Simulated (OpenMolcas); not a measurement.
# A workflow on HF (hydrogen fluoride)

We compute the energy (HF/ANO-L-VDZP), then a single-point energy (CASSCF(8,8)/ANO-L-VDZP), then the energy (CASPT2(8,8)/ANO-L-VDZP) of HF (hydrogen fluoride). 

The results are computed with OpenMolcas 26.06.

**The experiment to reproduce.**

From NIST CCCBDB, for the gas: dipole moment 1.82 D.

How close the calculation comes is told below.

### Step 1. Starting point

The species is HF (2 atoms), meant as a singlet with charge 0. As SMILES, `F`. The coordinates come from a PBE0-D4/def2-TZVP relaxation.

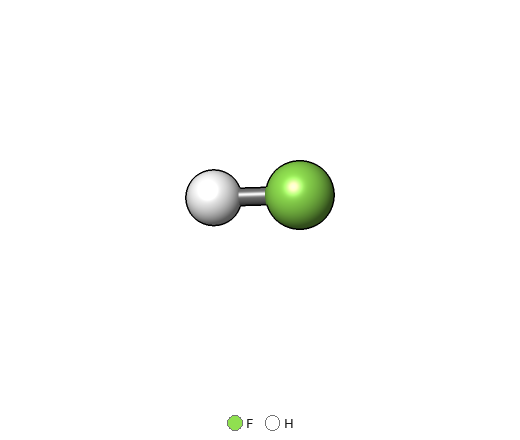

Viewed from a chosen angle; fluorine green, hydrogen white.

### Step 2. The energy at HF/ANO-L-VDZP (RICD fitting) (run 1)

The input, struct.xyz:

```xyz
2

F     -0.390000     0.144600    -0.196400
H      0.390000    -0.144600     0.196400
```

The input, step1.inp:

```
* FH Hartree-Fock
>>> EXPORT MOLCAS_PRINT=2

&GATEWAY
 Coord = struct.xyz
 Basis = ANO-L-VDZP
 Group = NoSym
 RICD

&SEWARD

&SCF
 PrOrbitals = 1 1
```

Started as:

```
$ export MOLCAS_MEM=1860
$ pymolcas step1.inp > step1.log
```

Log (excerpt; [...] marks lines left out):

```text
--- Start Module: gateway ---
[...]
--- Stop Module: gateway /rc=_RC_ALL_IS_WELL_ ---
--- Start Module: seward ---
[...]
      Basis functions           19
--- Stop Module: seward /rc=_RC_ALL_IS_WELL_ ---
--- Start Module: scf ---
[...]
       Convergence after   9 Iterations
[...]
::    Total SCF energy                               -100.0571596247
[...]
      Total spin, S                                     0.0000000000
[...]
      Total electronic charge=   10.000000
      Total            charge=   -0.000000
[...]
      Dipole Moment (debye):
      Origin of the operator (angstrom)=   -0.3507    0.1300   -0.1766
                   X=  1.6411E+00               Y= -6.0847E-01               Z=  8.2644E-01           Total=  1.9356E+00
      Quadrupole Moment (debye*angstrom):
[...]
--- Stop Module: scf /rc=_RC_ALL_IS_WELL_ ---
[...]
```

Run time: 1.8 s. Hardware: 1 thread of Arm Neoverse V1, shared host; peak memory 0.083 GiB.

### Step 3. The energy at CASSCF(8,8)/ANO-L-VDZP (RICD fitting) (run 2)

struct.xyz is that of step 2.

The input, step2.input:

```
>>> EXPORT MOLCAS_PRINT=2

&GATEWAY
  Coord = struct.xyz
  Basis = ANO-L-VDZP
  Group = NoSym
  RICD

&SEWARD

&RASSCF
  FileOrb = $CurrDir/step1.ScfOrb
  Spin = 1
  Nactel = 8 0 0
  Inactive = 1
  Ras2 = 8
  OrbListing = Nothing
```

Started as:

```
$ export MOLCAS_MEM=1860
$ pymolcas step2.input > step2.log
```

Log (excerpt; [...] marks lines left out):

```text
--- Start Module: gateway ---
[...]
--- Stop Module: gateway /rc=_RC_ALL_IS_WELL_ ---
--- Start Module: seward ---
[...]
      Basis functions           19
--- Stop Module: seward /rc=_RC_ALL_IS_WELL_ ---
--- Start Module: rasscf ---
[...]
      Number of active orbitals                  8
[...]
      Spin quantum number                      0.0
[...]
      Active orbitals                            8
[...]
      Number of CSFs                          1764
[...]
      Number of root(s) required                 1
[...]
 ###    WARNING: Large orbital rotation.                                     ###
 ###############################################################################
      Molecular orbital   6 of symmetry 1 MO space 2  weight is    0.275614
[...]
      Convergence after 10 iterations
[...]
      printout of CI-coefficients larger than  0.05 for root  1
      energy=    -100.183175
      conf/sym  11111111     Coeff  Weight
             1  22220000  -0.98101 0.96238
            27  22200002   0.05490 0.00301
            63  22020020   0.05490 0.00301
            90  20220200   0.07789 0.00607
           123  22uu00dd  -0.05158 0.00266
           128  2u2u0d0d   0.05098 0.00260
[...]
      Natural orbitals and occupation numbers for root  1
      sym 1:   1.990609   1.973766   1.979167   1.979167   0.010061   0.026672   0.020280   0.020280
      ************************************************************************************************************************
      *                                                    Final results                                                     *
[...]
::    RASSCF root number  1 Total energy:   -100.18317514
[...]
      Total electronic charge=   10.000000
      Total            charge=   -0.000000
[...]
      Dipole Moment (debye):
      Origin of the operator (angstrom)=   -0.3507    0.1300   -0.1766
                   X=  1.5771E+00               Y= -5.8474E-01               Z=  7.9422E-01           Total=  1.8601E+00
      Quadrupole Moment (debye*angstrom):
[...]
--- Stop Module: rasscf /rc=_RC_ALL_IS_WELL_ ---
[...]
```

Run time: 2.2 s. Hardware: 1 thread of Arm Neoverse V1, shared host; peak memory 0.083 GiB.

### Step 4. The energy at CASPT2(8,8)/ANO-L-VDZP (RICD fitting, ipea shift 0.25 Eh, pt2 variant SS) (run 3)

struct.xyz is that of step 3.

The input, step3.inp:

```
>>> EXPORT MOLCAS_PRINT=2

&GATEWAY
 Coord=struct.xyz
 Basis=ANO-L-VDZP
 Group=NoSym
 RICD

&SEWARD

&RASSCF
 FileOrb=$CurrDir/step2.RasOrb
 Spin=1
 Nactel=8 0 0
 Inactive=1
 Ras2=8
 OrbListing=Nothing

&CASPT2
 Imaginary=0.2
```

Started as:

```
$ export MOLCAS_MEM=1860
$ pymolcas step3.inp > step3.log
```

Log (excerpt; [...] marks lines left out):

```text
--- Start Module: gateway ---
[...]
--- Stop Module: gateway /rc=_RC_ALL_IS_WELL_ ---
[...]
      Basis functions           19
[...]
--- Start Module: rasscf ---
[...]
      Number of active orbitals                  8
[...]
      Spin quantum number                      0.0
[...]
      Active orbitals                            8
[...]
      Number of CSFs                          1764
[...]
      Number of root(s) required                 1
[...]
      Convergence after  5 iterations
[...]
      printout of CI-coefficients larger than  0.05 for root  1
      energy=    -100.183175
      conf/sym  11111111     Coeff  Weight
             1  22220000   0.98101 0.96237
            27  22200002  -0.05489 0.00301
            63  22020020  -0.05489 0.00301
            90  20220200  -0.07790 0.00607
           123  22uu00dd   0.05158 0.00266
           128  2u2u0d0d  -0.05098 0.00260
[...]
      Natural orbitals and occupation numbers for root  1
      sym 1:   1.990609   1.973763   1.979166   1.979166   0.010060   0.026674   0.020280   0.020280
      ************************************************************************************************************************
      *                                                    Final results                                                     *
[...]
::    RASSCF root number  1 Total energy:   -100.18317514
[...]
      Total electronic charge=   10.000000
      Total            charge=   -0.000000
[...]
      Dipole Moment (debye):
      Origin of the operator (angstrom)=   -0.3507    0.1300   -0.1766
                   X=  1.5770E+00               Y= -5.8471E-01               Z=  7.9418E-01           Total=  1.8600E+00
      Quadrupole Moment (debye*angstrom):
[...]
--- Stop Module: rasscf /rc=_RC_ALL_IS_WELL_ ---
--- Start Module: caspt2 ---
[...]
      E2 (Variational):          -0.0843750018
      Total energy:            -100.2675501416
[...]
      Reference weight:           0.98658
[...]
::    CASPT2 Root  1     Total energy:   -100.26755014
[...]
--- Stop Module: caspt2 /rc=_RC_ALL_IS_WELL_ ---
[...]
```

Run time: 2.6 s. Hardware: 1 thread of Arm Neoverse V1, shared host; peak memory 0.083 GiB.

### Step 5. What came out

| quantity | value |
| --- | --- |
| run 1, HF/ANO-L-VDZP: total energy | -100.05716 Eh |
| run 1, HF/ANO-L-VDZP: dipole moment | 1.94 D |
| run 1, HF/ANO-L-VDZP: HOMO energy | -17.92 eV |
| run 1, HF/ANO-L-VDZP: LUMO energy | 2.43 eV |
| run 1, HF/ANO-L-VDZP: HOMO–LUMO gap | 20.36 eV |
| run 2, CASSCF(8,8)/ANO-L-VDZP: total energy | -100.18318 Eh |
| run 2, CASSCF(8,8)/ANO-L-VDZP: dipole moment (CASSCF density) | 1.86 D |
| run 3, CASPT2(8,8)/ANO-L-VDZP: total energy | -100.26755 Eh |
| run 3, CASPT2(8,8)/ANO-L-VDZP: dipole moment (CASSCF density) | 1.86 D |

In words: At HF/ANO-L-VDZP: The measured dipole moment is 1.82 D (NIST CCCBDB); the computed value is 0.12 D (6 %) too high.
